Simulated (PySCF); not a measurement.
**From one method to the next for SrO⁺**

Aim: see what other levels and later steps give for SrO⁺.

Program: PySCF 2.14.0. Level of theory: each script names its method and basis. These are calculated values, not measurements.

5 further runs of the same task are left out: 1 for a known fault of the program, 4 that didn't finish.

### 1 The system as given

SrO⁺: 2 atoms, charge 1, spin multiplicity 2.

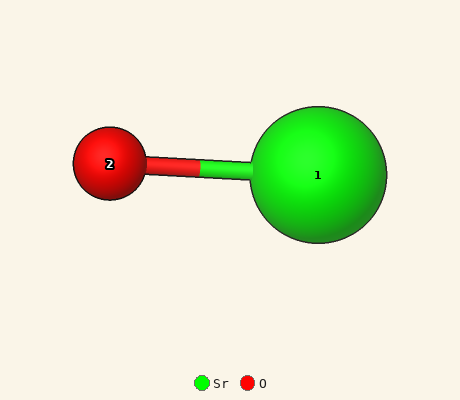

The starting geometry (strontium green, oxygen red); atoms are numbered from 1 in the order of the file.

### 2 The base run

Input file input.py:

```python
from pyscf import gto, dft, tdscf

mol = gto.M(
    atom='Sr 0 0 0; O 0 0 2.241',
    basis='lanl2dz',
    ecp={'Sr': 'lanl2dz'},
    charge=1,
    spin=1,
    verbose=4,
)
mf = dft.UKS(mol, xc='b3pw91')
mf.kernel()
td = tdscf.TDDFT(mf)
td.nstates = 3
td.kernel()
td.analyze(verbose=3)
mf.dip_moment()
print('orbital energies (hartree):', [e[max(0, n-3):n+3].round(4) for e, n in zip(mf.mo_energy, mol.nelec)])
```

Started as:

```sh
> OMP_NUM_THREADS=1 python input.py
```

Log:

```text
PySCF version 2.14.0

[INPUT] verbose = 4
[INPUT] num. atoms = 2
[INPUT] num. electrons = 17
[INPUT] charge = 1
[INPUT] spin (= nelec alpha-beta = 2S) = 1
[INPUT] symmetry False subgroup None
[INPUT] Mole.unit = angstrom
[INPUT] Symbol           X                Y                Z      unit          X                Y                Z       unit  Magmom
[INPUT]  1 Sr     0.000000000000   0.000000000000   0.000000000000 AA    0.000000000000   0.000000000000   0.000000000000 Bohr   0.0
[INPUT]  2 O      0.000000000000   0.000000000000   2.241000000000 AA    0.000000000000   0.000000000000   4.234876245150 Bohr   0.0

nuclear repulsion = 18.8907527325301
number of shells = 10
number of NR pGTOs = 48
number of NR cGTOs = 21
basis = lanl2dz
ecp = {'Sr': 'lanl2dz'}

******** <class 'pyscf.dft.uks.UKS'> ********
method = UKS
initial guess = minao
damping factor = 0
level_shift factor = 0
DIIS = <class 'pyscf.scf.diis.CDIIS'>
diis_start_cycle = 1
diis_space = 8
diis_damp = 0
SCF conv_tol = 1e-09
SCF conv_tol_grad = None
SCF max_cycles = 50
direct_scf = True
direct_scf_tol = 1e-13
number electrons alpha = 9  beta = 8
XC library pyscf.dft.libxc version 7.0.0
    S. Lehtola, C. Steigemann, M. J.T. Oliveira, and M. A.L. Marques.,  SoftwareX 7, 1–5 (2018)
XC functionals = b3pw91
    A. D. Becke.,  J. Chem. Phys. 98, 5648 (1993)
radial grids:
    Treutler-Ahlrichs [JCP 102, 346 (1995); DOI:10.1063/1.469408] (M4) radial grids

becke partition: Becke, JCP 88, 2547 (1988); DOI:10.1063/1.454033
pruning grids: <function nwchem_prune>
grids dens level: 3
symmetrized grids: False
atomic radii adjust function: <function treutler_atomic_radii_adjust>
small_rho_cutoff = 0
Set gradient conv threshold to 3.16228e-05
tot grids = 35992
init E= -106.697875752054
[... the frontier-level lines of each cycle are left out ...]

cycle= 1 E= -103.975295139919  delta_E= 2.72  |g|= 1.34  |ddm|= 2.04

cycle= 2 E= -98.071179660095  delta_E=  5.9  |g|=  1.8  |ddm|= 3.59
cycle= 3 E= -104.862418328094  delta_E= -6.79  |g|= 0.947  |ddm|= 3.28
cycle= 4 E= -105.167917093503  delta_E= -0.305  |g|= 0.563  |ddm|= 0.406
cycle= 5 E= -105.33299010452  delta_E= -0.165  |g|= 0.0678  |ddm|= 0.467
cycle= 6 E= -105.336387078177  delta_E= -0.0034  |g|= 0.0103  |ddm|= 0.108
cycle= 7 E= -105.336435204317  delta_E= -4.81e-05  |g|= 0.00257  |ddm|= 0.00723
cycle= 8 E= -105.336438795255  delta_E= -3.59e-06  |g|= 0.000417  |ddm|= 0.00305
cycle= 9 E= -105.336438906209  delta_E= -1.11e-07  |g|= 6.48e-05  |ddm|= 0.000461
cycle= 10 E= -105.336438911016  delta_E= -4.81e-09  |g|= 2.49e-05  |ddm|= 0.000165
cycle= 11 E= -105.336438911338  delta_E= -3.22e-10  |g|= 3.79e-06  |ddm|= 2.39e-05
Extra cycle  E= -105.336438911327  delta_E= 1.11e-11  |g|= 6.12e-06  |ddm|= 8.55e-06
converged SCF energy = -105.336438911327  <S^2> = 0.75402751  2S+1 = 2.0040235

******** <class 'pyscf.tdscf.uks.TDDFT'> for <class 'pyscf.dft.uks.UKS'> ********
nstates = 3
deg_eia_thresh = 1.000e-03
wfnsym = None
conv_tol = 1e-05
eigh lindep = 1e-12
eigh level_shift = 0
eigh max_cycle = 100

Excitation energies (eV)
[1.26224041 1.2622411  1.81288777]

** Excitation energies and oscillator strengths **
Excited State   1:      1.26224 eV    982.26 nm  f=0.0035
Excited State   2:      1.26224 eV    982.25 nm  f=0.0035
Excited State   3:      1.81289 eV    683.90 nm  f=0.0067

WARN: System has nonzero charge 1; the dipole moment is origin-dependent.
Location of origin: [0. 0. 0.]

Dipole moment(X, Y, Z, Debye):  0.00000,  0.00000, -8.95336
orbital energies (hartree): [array([-0.4514, -0.3729, -0.3729, -0.2733, -0.1646, -0.1646]), array([-0.8939, -0.3435, -0.3435, -0.281 , -0.2027, -0.1642])]
```

It took 5.3 s on 1 thread of Arm Neoverse V2, shared host; peak memory 0.19 GiB.

Base result: E(SCF) = -105.336439 Eh, 11 cycles, ⟨S²⟩ = 0.754, excitations 1.26, 1.26, 1.81 eV.

The bond length is a typed value, not an optimised one. The dipole of an ion depends on the origin.

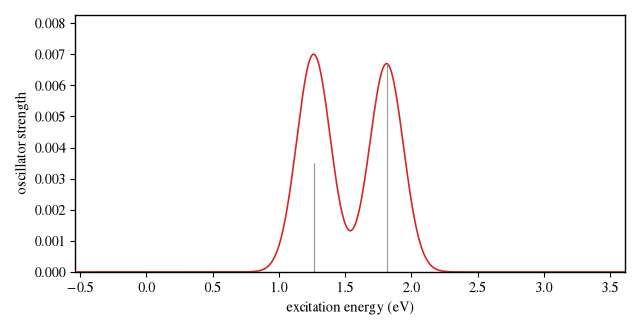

The absorption lines that the run found. Lines are broadened to a width of 0.30 eV (Gaussian).

### 3 M06l

Variant 1 changes functional: b3pw91 → m06l.

Edit input.py of step 2 so:

```diff
@@ -10,3 +10,3 @@
 )
-mf = dft.UKS(mol, xc='b3pw91')
+mf = dft.UKS(mol, xc='m06l')
 mf.kernel()
```

Started as:

```sh
> OMP_NUM_THREADS=1 python input.py
```

Log:

```text
PySCF version 2.14.0

[INPUT] verbose = 4
[INPUT] num. atoms = 2
[INPUT] num. electrons = 17
[INPUT] charge = 1
[INPUT] spin (= nelec alpha-beta = 2S) = 1
[INPUT] symmetry False subgroup None
[INPUT] Mole.unit = angstrom
[INPUT] Symbol           X                Y                Z      unit          X                Y                Z       unit  Magmom
[INPUT]  1 Sr     0.000000000000   0.000000000000   0.000000000000 AA    0.000000000000   0.000000000000   0.000000000000 Bohr   0.0
[INPUT]  2 O      0.000000000000   0.000000000000   2.241000000000 AA    0.000000000000   0.000000000000   4.234876245150 Bohr   0.0

nuclear repulsion = 18.8907527325301
number of shells = 10
number of NR pGTOs = 48
number of NR cGTOs = 21
basis = lanl2dz
ecp = {'Sr': 'lanl2dz'}

******** <class 'pyscf.dft.uks.UKS'> ********
method = UKS
initial guess = minao
damping factor = 0
level_shift factor = 0
DIIS = <class 'pyscf.scf.diis.CDIIS'>
diis_start_cycle = 1
diis_space = 8
diis_damp = 0
SCF conv_tol = 1e-09
SCF conv_tol_grad = None
SCF max_cycles = 50
direct_scf = True
direct_scf_tol = 1e-13
number electrons alpha = 9  beta = 8
XC library pyscf.dft.libxc version 7.0.0
    S. Lehtola, C. Steigemann, M. J.T. Oliveira, and M. A.L. Marques.,  SoftwareX 7, 1–5 (2018)
XC functionals = m06l
    Y. Zhao and D. G. Truhlar.,  J. Chem. Phys. 125, 194101 (2006)
    Y. Zhao and D. G. Truhlar.,  J. Chem. Phys. 125, 194101 (2006)
    Y. Zhao and D. G. Truhlar.,  Theor. Chem. Acc. 120, 215 (2008)
radial grids:
    Treutler-Ahlrichs [JCP 102, 346 (1995); DOI:10.1063/1.469408] (M4) radial grids

becke partition: Becke, JCP 88, 2547 (1988); DOI:10.1063/1.454033
pruning grids: <function nwchem_prune>
grids dens level: 3
symmetrized grids: False
atomic radii adjust function: <function treutler_atomic_radii_adjust>
small_rho_cutoff = 0
Set gradient conv threshold to 3.16228e-05
tot grids = 35992
init E= -106.578665595832
[... the frontier-level lines of each cycle are left out ...]

cycle= 1 E= -103.76340301381  delta_E= 2.82  |g|= 1.39  |ddm|= 2.06

cycle= 2 E= -97.7955368859145  delta_E= 5.97  |g|= 1.87  |ddm|= 3.72

cycle= 3 E= -104.954595347234  delta_E= -7.16  |g|= 0.842  |ddm|= 3.36
cycle= 4 E= -105.245087665718  delta_E= -0.29  |g|= 0.395  |ddm|= 0.471
cycle= 5 E= -105.331228424557  delta_E= -0.0861  |g|= 0.0553  |ddm|= 0.473
cycle= 6 E= -105.333243154895  delta_E= -0.00201  |g|= 0.0211  |ddm|= 0.117
cycle= 7 E= -105.333593697828  delta_E= -0.000351  |g|= 0.00318  |ddm|= 0.0405
cycle= 8 E= -105.333610731745  delta_E= -1.7e-05  |g|= 0.00145  |ddm|= 0.0141
cycle= 9 E= -105.333615289032  delta_E= -4.56e-06  |g|= 0.00047  |ddm|= 0.00495
cycle= 10 E= -105.333615607364  delta_E= -3.18e-07  |g|= 3.76e-05  |ddm|= 0.0011
cycle= 11 E= -105.333615609155  delta_E= -1.79e-09  |g|= 5.94e-06  |ddm|= 8.2e-05
cycle= 12 E= -105.333615609191  delta_E= -3.59e-11  |g|= 7.39e-07  |ddm|= 1.2e-05
Extra cycle  E= -105.333615609192  delta_E= -7.96e-13  |g|= 5.42e-07  |ddm|= 4.29e-06
converged SCF energy = -105.333615609192  <S^2> = 0.75404055  2S+1 = 2.0040365

******** <class 'pyscf.tdscf.uks.CasidaTDDFT'> for <class 'pyscf.dft.uks.UKS'> ********
nstates = 3
deg_eia_thresh = 1.000e-03
wfnsym = None
conv_tol = 1e-05
eigh lindep = 1e-12
eigh level_shift = 0
eigh max_cycle = 100

Excitation energies (eV)
[1.443374   1.44337962 2.06891288]

** Excitation energies and oscillator strengths **
Excited State   1:      1.44337 eV    858.99 nm  f=0.0027
Excited State   2:      1.44338 eV    858.99 nm  f=0.0027
Excited State   3:      2.06891 eV    599.27 nm  f=0.0022

WARN: System has nonzero charge 1; the dipole moment is origin-dependent.
Location of origin: [0. 0. 0.]

Dipole moment(X, Y, Z, Debye): -0.00000, -0.00000, -9.07865
orbital energies (hartree): [array([-0.4003, -0.3296, -0.3296, -0.2653, -0.1675, -0.1675]), array([-0.84  , -0.2947, -0.2947, -0.2719, -0.215 , -0.15  ])]
```

It took 9.2 s on 1 thread of Arm Neoverse V2, shared host.

Outcome: E(SCF) = -105.333616 Eh, 12 cycles, ⟨S²⟩ = 0.754, excitations 1.44, 1.44, 2.07 eV.

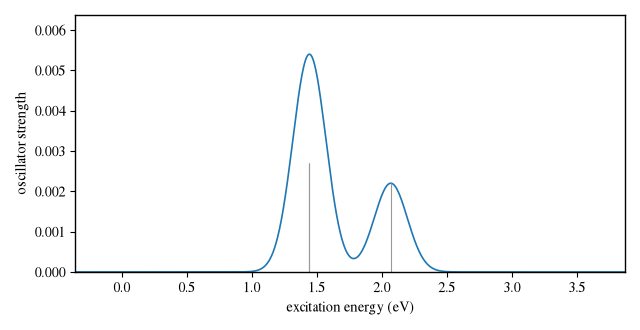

The absorption lines that the run found. Lines are broadened to a width of 0.30 eV (Gaussian).

### 4 MP2 (UHF)

Variant 2 changes step after the SCF: tddft → mp2; SCF type: UKS → UHF; functional: b3pw91 → none (Hartree–Fock); frozen orbitals: none → 1.

Input file input.py:

```python
from pyscf import gto, scf, mp

mol = gto.M(
    atom='Sr 0 0 0; O 0 0 2.241',
    basis='lanl2dz',
    ecp={'Sr': 'lanl2dz'},
    charge=1,
    spin=1,
    verbose=4,
)
mf = scf.UHF(mol)
mf.kernel()
mp.MP2(mf, frozen=1).kernel()
mf.dip_moment()
print('orbital energies (hartree):', [e[max(0, n-3):n+3].round(4) for e, n in zip(mf.mo_energy, mol.nelec)])
```

Started as:

```sh
> OMP_NUM_THREADS=1 python input.py
```

Log:

```text
PySCF version 2.14.0

[INPUT] verbose = 4
[INPUT] num. atoms = 2
[INPUT] num. electrons = 17
[INPUT] charge = 1
[INPUT] spin (= nelec alpha-beta = 2S) = 1
[INPUT] symmetry False subgroup None
[INPUT] Mole.unit = angstrom
[INPUT] Symbol           X                Y                Z      unit          X                Y                Z       unit  Magmom
[INPUT]  1 Sr     0.000000000000   0.000000000000   0.000000000000 AA    0.000000000000   0.000000000000   0.000000000000 Bohr   0.0
[INPUT]  2 O      0.000000000000   0.000000000000   2.241000000000 AA    0.000000000000   0.000000000000   4.234876245150 Bohr   0.0

nuclear repulsion = 18.8907527325301
number of shells = 10
number of NR pGTOs = 48
number of NR cGTOs = 21
basis = lanl2dz
ecp = {'Sr': 'lanl2dz'}

******** <class 'pyscf.scf.uhf.UHF'> ********
method = UHF
initial guess = minao
damping factor = 0
level_shift factor = 0
DIIS = <class 'pyscf.scf.diis.CDIIS'>
diis_start_cycle = 1
diis_space = 8
diis_damp = 0
SCF conv_tol = 1e-09
SCF conv_tol_grad = None
SCF max_cycles = 50
direct_scf = True
direct_scf_tol = 1e-13
number electrons alpha = 9  beta = 8
Set gradient conv threshold to 3.16228e-05
init E= -106.646608817232
[... the frontier-level lines of each cycle are left out ...]

cycle= 1 E= -104.277898144919  delta_E= 2.37  |g|= 0.786  |ddm|= 1.75
cycle= 2 E= -104.629443102729  delta_E= -0.352  |g|= 0.413  |ddm|= 0.997
cycle= 3 E= -104.714373914396  delta_E= -0.0849  |g|= 0.0969  |ddm|= 0.395
cycle= 4 E= -104.719753937296  delta_E= -0.00538  |g|= 0.0214  |ddm|= 0.0844
cycle= 5 E= -104.720239858179  delta_E= -0.000486  |g|= 0.00702  |ddm|= 0.0298
cycle= 6 E= -104.720316950161  delta_E= -7.71e-05  |g|= 0.00209  |ddm|= 0.0144
cycle= 7 E= -104.72032556812  delta_E= -8.62e-06  |g|= 0.000791  |ddm|= 0.00514
cycle= 8 E= -104.720327062337  delta_E= -1.49e-06  |g|= 0.000122  |ddm|= 0.00294
cycle= 9 E= -104.720327095132  delta_E= -3.28e-08  |g|= 3.23e-05  |ddm|= 0.000364
cycle= 10 E= -104.720327096412  delta_E= -1.28e-09  |g|= 7.69e-06  |ddm|= 6.41e-05
cycle= 11 E= -104.72032709651  delta_E= -9.77e-11  |g|= 1.05e-06  |ddm|= 2.03e-05
Extra cycle  E= -104.720327096511  delta_E= -1.56e-12  |g|= 5.17e-07  |ddm|= 1.81e-06
converged SCF energy = -104.720327096511  <S^2> = 0.75589929  2S+1 = 2.0058906

******** <class 'pyscf.mp.ump2.UMP2'> ********
nocc = (np.int64(8), np.int64(7)), nmo = (20, 20)
frozen orbitals 1
E(UMP2) = -104.808788828663  E_corr = -0.0884617321523313
E(SCS-UMP2) = -104.806219125517  E_corr = -0.0858920290056428
E_corr(same-spin) = -0.0233792879736401
E_corr(oppo-spin) = -0.0650824441786912

WARN: System has nonzero charge 1; the dipole moment is origin-dependent.
Location of origin: [0. 0. 0.]

Dipole moment(X, Y, Z, Debye):  0.00000,  0.00000, -9.69008
orbital energies (hartree): [array([-0.644 , -0.5527, -0.5527, -0.2065, -0.1152, -0.1152]), array([-1.1391, -0.495 , -0.495 , -0.2091, -0.1141, -0.1141])]
```

It took 0.67 s on 1 thread of Arm Neoverse V2, shared host.

Result: E(SCF) = -104.720327 Eh, 11 cycles, E(MP2) − E(SCF) = -0.08846 Eh, ⟨S²⟩ = 0.756.

(Continued in part 2 of 3.)
